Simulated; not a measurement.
# TlCrSe2: magnetic states

This session on TlCrSe2 sets out to find which magnetic order is lowest.

Program: an electronic-structure code. Level of theory: DFT PBE, scalar-relativistic, plane waves, PAW. These are calculated values, not measurements.

### Step 1. The structure to begin with

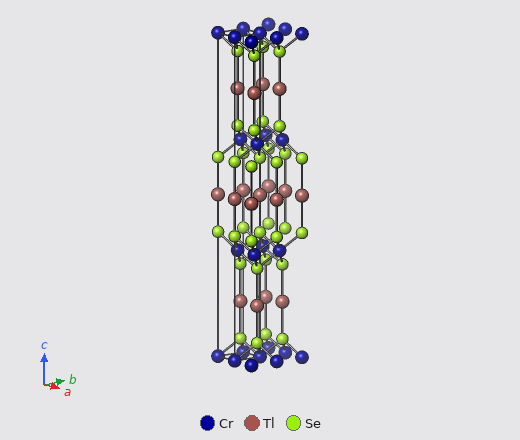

The starting structure, seen slightly off an axis (chromium blue, thallium brown, selenium green). 2×2×1 cells are drawn. Atoms on the faces are drawn again on the opposite ones. The cell drawn here is the conventional one.

Structure file:

```xyz
4
Lattice="1.7945 1.0360 9.2234 -1.7945 1.0360 9.2234 0.0000 -2.0721 9.2234" Properties=species:S:1:pos:R:3 pbc="T T T"
Cr    0.0000    0.0000    0.0000
Tl    0.0000    0.0000   13.8351
Se    0.0000    0.0000   10.6429
Se    0.0000    0.0000   17.0274
```

Source of the structure: the Materials Project (structure only). It is taken as it stands there.

### Step 2. The base run, which the others are set against

Input file input.yaml:

```yaml
crystal:
  lattice:
    - [1.794473128, 1.0360395435, 9.223412]
    - [-1.794473128, 1.0360395435, 9.223412]
    - [0.0, -2.072079087, 9.223412]
  atoms:
    - { symbol: Cr, position: [0.0, 0.0, 0.0], spin: 2.91 }
    - { symbol: Tl, position: [0.5, 0.5, 0.5] }
    - { symbol: Se, position: [0.38463233, 0.38463233, 0.38463233], spin: -0.14 }
    - { symbol: Se, position: [0.61536767, 0.61536767, 0.61536767], spin: -0.14 }
basis:
  ecutwfc: 420
kpoints:
  mp_grid: { grid: [12, 12, 12] }
hamiltonian:
  xc: pbe
scf:
  occupations: { method: gaussian, width: 0.1 }
output:
  forces: true
  stress: true
  eigenvalues: true
  populations: true
  write_density: true
  write_potential: true
  elf: true
  volumetric_format: npy
magnetization:
  spin_polarized: true
```

Its results, from an earlier run: -6440.4243 eV/atom at zero smearing, pressure -0.23 GPa, largest force 0.030 eV/Å, no gap on the mesh, site moments Cr +2.63, Se -0.14 (×2) μB, in 15 SCF cycles and 2 min.

### Step 3. Relaxing from the start: no spin polarisation

Input file input.yaml:

```yaml
crystal:
  lattice:
    - [1.794473128, 1.0360395435, 9.223412]
    - [-1.794473128, 1.0360395435, 9.223412]
    - [0.0, -2.072079087, 9.223412]
  atoms:
    - { symbol: Cr, position: [0.0, 0.0, 0.0] }
    - { symbol: Tl, position: [0.5, 0.5, 0.5] }
    - { symbol: Se, position: [0.38463233, 0.38463233, 0.38463233] }
    - { symbol: Se, position: [0.61536767, 0.61536767, 0.61536767] }
basis:
  ecutwfc: 420
kpoints:
  mp_grid: { grid: [12, 12, 12] }
hamiltonian:
  xc: pbe
scf:
  occupations: { method: gaussian, width: 0.1 }
  lower_state_search: "off"
output:
  forces: true
  stress: true
  eigenvalues: true
  write_density: true
  write_potential: true
  elf: true
  volumetric_format: npy
relax:
  adjacent_minimum: "off"
  f_tol: 0.01
  max_steps: 60
  cell: { stress_tol: 0.05 }
```

Run with:

```sh
> dft run input.yaml --threads 1 --pin off --max-ram 2560MiB --backend cpu --events-out ev --progress --plain --runs-dir out
```

What it wrote:

```text
Warning: RAYON_NUM_THREADS=1 ignored (pool sized by the plan → 1); use --threads N
basis.fft_grid_basis auto: the FFT boxes are laid along the combinations [[1, -1, 0], [0, 1, 0], [0, -1, 1]] of the cell's own vectors, 3.589, 9.453 and 3.589 Å long. The dense box has 24×64×24 points. Along the cell's own vectors, as sized, it would have 64×64×64, 7.11 times as many. Of the 12 symmetry operations that the crystal satisfies within crystal.symmetry.tolerance (time reversal apart; of a slab, those that keep its plane) the dense box along the cell's own vectors carries 12, and the one as laid loses 8 of those. basis.fft_grid_basis: typed keeps the cell's own vectors: state it where this run's energies or levels are differenced outside the engine with another run's, or held beside a run that keeps those vectors. Those combinations have planes normal to reciprocal vector 3, as the cell's own vectors have. Each planar average written beside output.write_density, output.write_potential has a row for each plane of the box: 24. The volumetric files lie along those combinations, not along the cell's own vectors: a cube or XSF file states them, and fields.json those of NumPy files.
Engine: dft, aarch64-unknown-linux-gnu
Pseudopotentials: kind: paw
Pseudopotential: Cr, paw, valence charge 14, recommended cutoff 420 eV (normal), Cr.paw
Pseudopotential: Tl, paw, valence charge 13, recommended cutoff 420 eV (normal), Tl.paw
Pseudopotential: Se, paw, valence charge 16, recommended cutoff 420 eV (normal), Se.paw
Functional definition: PBE
  parameter kappa = 0.804
  parameter beta = 0.06672455060314922
  exchange = pbe_x(kappa = kappa, mu = beta*pi^2/3)
  correlation = pbe_c(beta = beta)
Crystal: 4 atoms, lattice volume = 102.886 Å³
Basis set: ecut = 420 eV, 1969 PW (Γ), FFT grids on a1−a2, a2, −a2+a3, exchange–correlation on 48×128×48 points (8 copies of the dense FFT grid, shifted against one another)
Bands: 36, of which v1, the nominal top of the filled ones, is band 30 counted from 1 (29 counted from 0)
Symmetry: 12 space group operations
Space group: R-3m (ITA 166), of the structure as read, at distance tolerance 4.7e-5 Å
k-points: 189 of 1728
Non-local potential: Cr, projectors of the file, l = 0: 3, l = 1: 2, l = 2: 3, l = 3: 1
Non-local potential: Tl, projectors of the file, l = 0: 2, l = 1: 2, l = 2: 2, l = 3: 1
Non-local potential: Se, projectors of the file, l = 0: 2, l = 1: 2, l = 2: 3, l = 3: 1
PAW form: soft (Blöchl's): semilocal exchange-correlation on the pseudo side does not see the compensation charge
PAW one-centre angular grid: Cr, 590 points (default); XC on 64 Gauss nodes
PAW one-centre angular grid: Tl, 590 points (default); XC on 64 Gauss nodes
PAW one-centre angular grid: Se, 590 points (default); XC on 64 Gauss nodes
Initial density: superposition of atomic densities (neutral atoms: chi_scale 0, normalization atom), corrected by the library's trained network
Initial wavefunctions: pseudopotential atomic-orbital guess
Functional: x = pbe(κ = 0.804, μ = 0.2195149727645171), c = pbe(β = 0.06672455060314922)
SCF iter   1: F=—  HF=-25760.778627 eV  |F-HF|=—  |Δ(HF+E_count)|=         —  Δρ=5.65e-3  dr2=8.91e-2  ethr=1.77e-3  ⟨swp⟩=5.8  Hψ=25107  notcnv=0
preconditioner: auto → LDOS  [metal: Δε(μ)=0.005 eV  Ē_g=9.166 eV  σ=0.100 eV  W_gap=0.03  n_scr=30 (ndim 8)  ℏωp=20.4 eV  f_vac=0.086  D(μ)=6.06/eV (n_scr^D=56)  β→1.0]
SCF iter   2: F=—  HF=-25760.779044 eV  |F-HF|=—  |Δ(HF+E_count)|=   4.17e-4  Δρ=7.27e-3  dr2=2.40e-2  ethr=1.51e-4  ⟨swp⟩=1.0  Hψ=8319  notcnv=0  defer=3
SCF iter   3: F=—  HF=-25760.772680 eV  |F-HF|=—  |Δ(HF+E_count)|=   6.36e-3  Δρ=1.21e-3  dr2=5.36e-3  ethr=4.07e-5  ⟨swp⟩=1.2  Hψ=6725  notcnv=0  defer=3
SCF iter   4: F=—  HF=-25760.772570 eV  |F-HF|=—  |Δ(HF+E_count)|=   1.10e-4  Δρ=3.53e-4  dr2=2.27e-4  ethr=9.08e-6  ⟨swp⟩=1.0  Hψ=6696  notcnv=0  defer=3
SCF iter   5: F=—  HF=-25760.772561 eV  |F-HF|=—  |Δ(HF+E_count)|=   8.57e-6  Δρ=8.21e-5  dr2=6.83e-6  ethr=3.85e-7  ⟨swp⟩=2.0  Hψ=7887  notcnv=0  defer=3
SCF iter   6: F=—  HF=-25760.772574 eV  |F-HF|=—  |Δ(HF+E_count)|=   1.23e-5  Δρ=5.82e-5  dr2=6.41e-6  ethr=1.16e-8  ⟨swp⟩=2.1  Hψ=9107  notcnv=0  defer=3
SCF iter   7: F=—  HF=-25760.772576 eV  |F-HF|=—  |Δ(HF+E_count)|=   2.32e-6  Δρ=1.05e-5  dr2=3.63e-7  ethr=1.09e-8  ⟨swp⟩=2.0  Hψ=7931  notcnv=0  defer=3
SCF iter   8: F=—  HF=-25760.772576 eV  |F-HF|=—  |Δ(HF+E_count)|=   3.99e-8  Δρ=7.95e-6  dr2=1.15e-7  ethr=1.69e-10  ⟨swp⟩=10.3  Hψ=46308  notcnv=0
SCF iter   9: F=-25760.772576 eV  HF=-25760.772576 eV  |F-HF|=9.67e-9  |Δ(HF+E_count)|=   5.62e-9  Δρ=2.41e-6  dr2=1.25e-8  ethr=1.69e-10  ⟨swp⟩=7.0  Hψ=36878  notcnv=0
SCF 1 converged in 9 iterations: F = -25760.772576 eV  dr2 = 1.25e-8
relax step   1: F+E_penalty+E_count = -25760.77257605 eV  Δ(F+E_penalty+E_count) = +0.000e0 eV  max|allowed force component| = 2.973e-1 eV/Å  Δτ_max = 0.0000 Å  P = -4.072 GPa  Ω = 102.886 Å³  (9 SCF iters, dr2 threshold 1.00e-7 eV, accepted)
[... from here on, the SCF cycles and remarks between the steps are left out ...]
relax step   2: F+E_penalty+E_count = -25760.99700373 eV  Δ(F+E_penalty+E_count) = -2.244e-1 eV  max|allowed force component| = 1.379e-1 eV/Å  Δτ_max = 0.0441 Å  P = -1.085 GPa  Ω = 94.218 Å³  energy of the carried Pulay correction = +1.409e-3 eV  (9 SCF iters, dr2 threshold 4.00e-7 eV, accepted)
relax step   3: F+E_penalty+E_count = -25761.02717975 eV  Δ(F+E_penalty+E_count) = -3.018e-2 eV  max|allowed force component| = 4.258e-2 eV/Å  Δτ_max = 0.0083 Å  P = +0.943 GPa  Ω = 90.540 Å³  energy of the carried Pulay correction = +2.045e-3 eV  (8 SCF iters, dr2 threshold 4.00e-7 eV, accepted)
relax step   4: F+E_penalty+E_count = -25761.03211828 eV  Δ(F+E_penalty+E_count) = -4.939e-3 eV  max|allowed force component| = 9.865e-3 eV/Å  Δτ_max = 0.0145 Å  P = +0.017 GPa  Ω = 92.495 Å³  energy of the carried Pulay correction = +1.704e-3 eV  (7 SCF iters, dr2 threshold 4.00e-7 eV, accepted)
relax step   5: F+E_penalty+E_count = -25761.03203964 eV  Δ(F+E_penalty+E_count) = +7.864e-5 eV  max|allowed force component| = 4.046e-2 eV/Å  Δτ_max = 0.0042 Å  P = -0.135 GPa  Ω = 92.481 Å³  energy of the carried Pulay correction = +1.706e-3 eV  (6 SCF iters, dr2 threshold 3.37e-8 eV, rejected (line search))
relax step   6: F+E_penalty+E_count = -25761.03216710 eV  Δ(F+E_penalty+E_count) = -4.883e-5 eV  max|allowed force component| = 1.720e-3 eV/Å  Δτ_max = 0.0007 Å  P = -0.001 GPa  Ω = 92.479 Å³  energy of the carried Pulay correction = +1.707e-3 eV  (9 SCF iters, accepted)
relax step   7: F+E_penalty+E_count = -25761.03219659 eV  Δ(F+E_penalty+E_count) = -2.948e-5 eV  max|allowed force component| = 6.789e-4 eV/Å  Δτ_max = 0.0003 Å  P = -0.000 GPa  Ω = 92.478 Å³  energy of the carried Pulay correction = +1.707e-3 eV  (5 SCF iters, dr2 threshold 9.34e-9 eV, accepted)
relax step   8: F+E_penalty+E_count = -25761.03082341 eV  Δ(F+E_penalty+E_count) = +1.373e-3 eV  max|allowed force component| = 1.100e-3 eV/Å  Δτ_max = 0.0000 Å  P = +0.004 GPa  Ω = 92.478 Å³  stress off target by 1.95e-2 GPa  SCF on the basis re-selected at this cell (its energy is not comparable with the rows above)  (10 SCF iters)
basis re-selected at this cell: Δ(F+E_penalty+E_count) = +1.373e-3 eV, ΔP = +0.004 GPa vs the last step (what re-selecting the basis moved, of the pressure what is left beyond the Pulay correction that the steps carried, after the strain that the cell walked since its last selection, with what the two solves' SCF thresholds leave and, on support functions, any second-order correction that the steps lacked; it is no measure of the basis error at this ecutwfc). The dense FFT grid was sized anew with the basis: this SCF ran on 24×72×24 points, the steps before it on 24×64×24, so part of this shift can come from that change (see relax.cell in the input reference). This SCF's stress stands 1.95e-2 GPa from its target on what of the cell is left free (relax.cell.stress_tol is 5.00e-2 GPa) and its largest allowed force component is 1.10e-3 eV/Å (relax.f_tol is 1.00e-2 eV/Å): within both
SCF converged after 10 iterations
Free energy (F): -25761.030823 eV
Harris-Foulkes:  -25761.030823 eV  (|F-HF|=3.64e-12)
Internal energy: -25760.998200 eV  (E = F + TS)
E sigma→0 (E₀):  -25761.014512 eV
Entropy (-TS):   -0.032623 eV (-8.156 meV/atom)
Fermi energy:    10.220200 eV
--- Per-component energies (eV) ---
  E_band       = -989.845077
  E_kinetic    = 913.272263
  E_local      = -9878.656258  (includes V_loc(G=0)·N_el)
  E_nonlocal   = -793.722256
  E_hartree    = 4680.380238
  E_xc         = -578.615854
  E_vxc        = -516.386229  (∫ρ·V_xc dr)
  E_paw        = -15182.300178  (= ΣΔE_a)
  E_vpaw       = -75.112436  (= ΣTr[D̂ρ^β])
  E_aug_tail   = -0.000729  (compensation charges beyond the density's cutoff)
  E_ewald      = -4921.355427
  E_smearing   = -0.032623  (= −TS)
  E_closure    = -0.000000  (closes the sum)
  Σ components = -25761.030823   (vs F -25761.030823, Δ=0.00e0)
--- Forces (eV/Å), atoms counted from 1 ---
  atom   1  Cr    -0.00000000     0.00000000     0.00000000
  atom   2  Tl     0.00000000     0.00000000     0.00000000
  atom   3  Se    -0.00000000     0.00000000     0.00109954
  atom   4  Se     0.00000000    -0.00000000    -0.00109954
  max |Σ_I F_I| component: 1.73e-18 eV/Å
--- Stress (GPa, compression-positive) ---
       -0.003129      -0.000000      -0.000000
       -0.000000      -0.003129      -0.000000
       -0.000000      -0.000000       0.019466
  P = ⅓ Tr σ = 0.0044 GPa (0.044 kbar)
--- Band table (eV; the first three rows and the last of 189) ---
  k-point 0: bands = ["-61.8680", "-37.9469", "-37.9469", "-37.9458", "-37.9458", "-37.9132", "-37.9132", "-37.9130", "-37.9130", "-37.8984", "-37.8980", "-33.2595", "-33.2595", "-33.1508", "-4.7782", "-3.7589", "-1.5630", "-1.3449", "-1.3449", "-1.0110", "-1.0110", "1.6871", "4.8381", "6.8005", "7.3882", "7.3882", "9.4671", "9.4671", "9.8136", "10.6241", "10.6241", "12.0263", "12.9685", "12.9685", "16.4231", "16.5865"]
[... 3 lines left out ...]
--- Relaxed structure (7 steps of the walk, 6 accepted, 1 SCFs on fresh bases) ---
  F+E_penalty+E_count = -25761.03082341 eV   max|allowed force component| = 1.100e-3 eV/Å   (the final SCF, on the basis selected at the relaxed cell)
  cell:  # Å, volume = 92.4784 Å³
    - [1.6673820169668343, 0.9626634563377438, 9.602397541556835]
    - [-1.6673820169668343, 0.9626634563377438, 9.602397541556835]
    - [-6.757885927290595e-34, -1.9253269126754875, 9.602397541556835]
  atoms:
    - { symbol: Cr, position: [-9.697786375590092e-20, -9.6977863755901e-20, -9.697786375590037e-20] }
    - { symbol: Tl, position: [0.5, 0.5, 0.5] }
    - { symbol: Se, position: [0.386020722787795, 0.386020722787795, 0.386020722787795] }
    - { symbol: Se, position: [0.6139792772122052, 0.6139792772122052, 0.6139792772122052] }
```

It took 5.1 min on 1 thread of Arm Neoverse V2, shared host; peak memory 0.76 GiB.

Step by step:

| step | energy from step 1 (eV/cell) | largest force component (eV/Å) | pressure (GPa) | volume (Å³) |
| --- | --- | --- | --- | --- |
| 1 | 0.0000 | 0.2973 | -4.07 | 102.89 |
| 2 | -0.2244 | 0.1379 | -1.08 | 94.22 |
| 3 | -0.2546 | 0.0426 | 0.94 | 90.54 |
| 4 | -0.2595 | 0.0099 | 0.02 | 92.49 |
| 5 | -0.2595 | 0.0405 | -0.13 | 92.48 |
| 6 | -0.2596 | 0.0017 | 0.00 | 92.48 |
| 7 | -0.2596 | 0.0007 | 0.00 | 92.48 |
| 8 | -0.2582 | 0.0011 | 0.00 | 92.48 |

Step 1 is the start. Step 8 repeats the geometry before it on a plane-wave basis chosen anew for that cell, so its energy need not be comparable with the rows above. Step 5 was tried and not accepted.

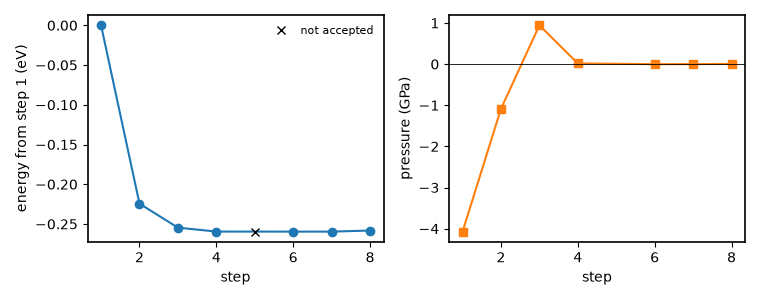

Energy and pressure along the relaxation.

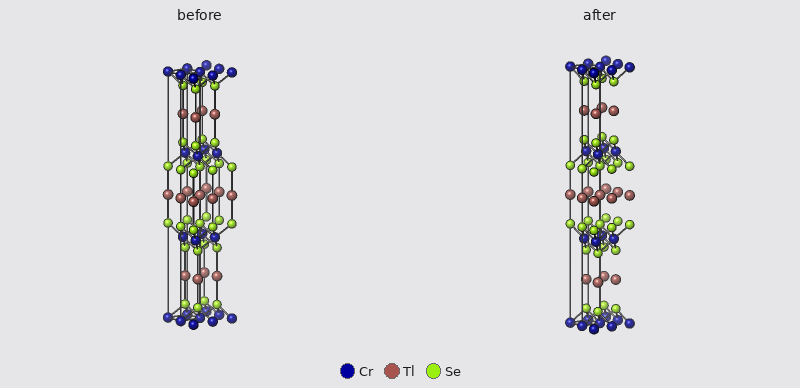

Before and after, at one scale.

Lengths and angles in the start's conventional setting:

|  | before | after | change |
| --- | --- | --- | --- |
| a (Å) | 3.589 | 3.335 | -7.1 % |
| b (Å) | 3.589 | 3.335 | -7.1 % |
| c (Å) | 27.670 | 28.807 | +4.1 % |
| volume (Å³/atom) | 25.72 | 23.12 | -10.1 % |
| shortest distance (Å) | 2.512 | 2.452 | -2.4 % |
| space group (0.01 Å) | R-3m | R-3m | same |

The run keeps the 12 symmetry operations of the start, so it could not have lowered the symmetry.

The maps below are laid out on this run's own conventional cell (a, b, c = 3.335, 3.335, 28.807 Å).

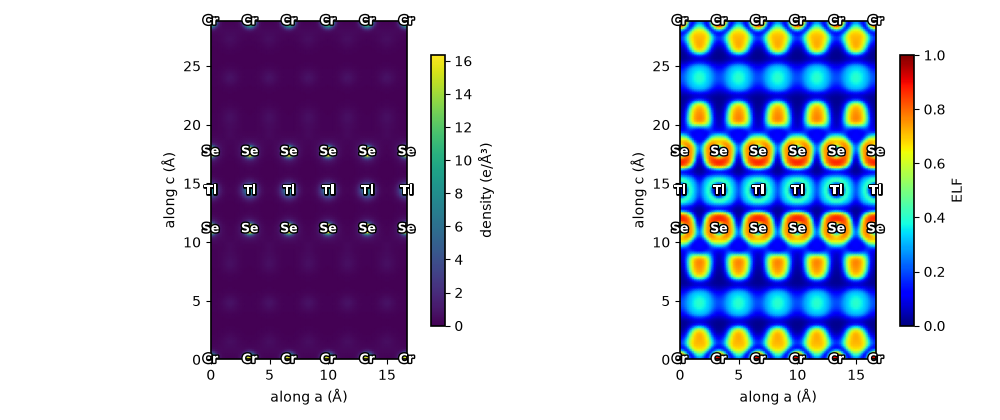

Density (left) and ELF (right) in a lattice plane of the grid's cell (edges 3.33 and 28.81 Å, at 0.000 of the third edge), which holds Cr and Tl and Se. Only atoms in the plane are labelled; the density scale stops at 16.35 e/Å³. Both are smooth fields of the valence electrons: close to the nuclei they are not physical.

Maxima of ELF outside the ion cores: 0.87 in the shell around Se, 0.9 Å from Se; 0.79 on the Se–Cr line, 0.9 Å from Se.

Result: -6440.2536 eV/atom at zero smearing, volume 23.12 Å³/atom and no gap on the mesh.

[end of part 1 of 2]
